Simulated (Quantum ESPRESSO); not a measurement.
Below: the vibrational modes at Γ of AlN, space group F-43m.

Level of theory: DFT PBE+D3(BJ), scalar-relativistic, plane waves, GBRV ultrasoft pseudopotentials, in Quantum ESPRESSO 7.5. Run with cutoff 45 Ry, 8×8×8 k-mesh, fixed occupations, acoustic sum rule “simple”.

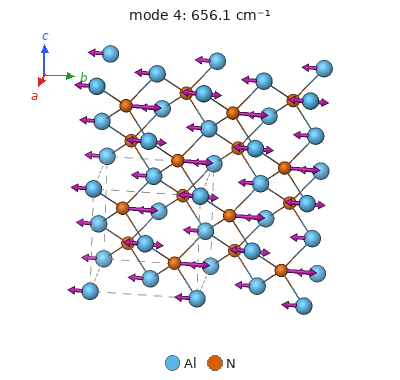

Displacement patterns of mode 4 at Γ; arrows are exaggerated. Bonds to atoms that aren't drawn are left out. 1×2×2 conventional cells are drawn. Some periodic images of atoms are drawn too.

Read off the main features.

2 atoms give 6 modes, of which three are translations at zero and 3 are optical. In the optical mode the centre of mass rests, so N takes the share M(Al)/(M(N) + M(Al)) = 66 % of the kinetic energy. The highest mode in this list at Γ, 656.1 cm⁻¹, has its largest share on N (66 % of the kinetic energy).

Wall times in the study that this comes from, which may hold more runs than are used here (PBE+D3(BJ), AlN, 2 atoms, k-mesh 8×8×8, cutoff 45 Ry), on shared hosts:

| program | run | hardware | wall time |
| --- | --- | --- | --- |
| Quantum ESPRESSO's pw.x | SCF | 4 MPI ranks of Arm Neoverse V1 | 1.8 s |
| Quantum ESPRESSO's ph.x | phonons by linear response | 4 MPI ranks of Arm Neoverse V1 | 11 s |
| Quantum ESPRESSO's dynmat.x | zone-centre modes, IR and Raman | 1 thread of Arm Neoverse V1 | 0.44 s |

Each time is that of one step. Some steps read the files of earlier runs, which need not all be listed here.

[Hosts, paths, dates, database ids (printed as entryN), source tags and the programs' standing remarks are cut or masked in the printed files.]
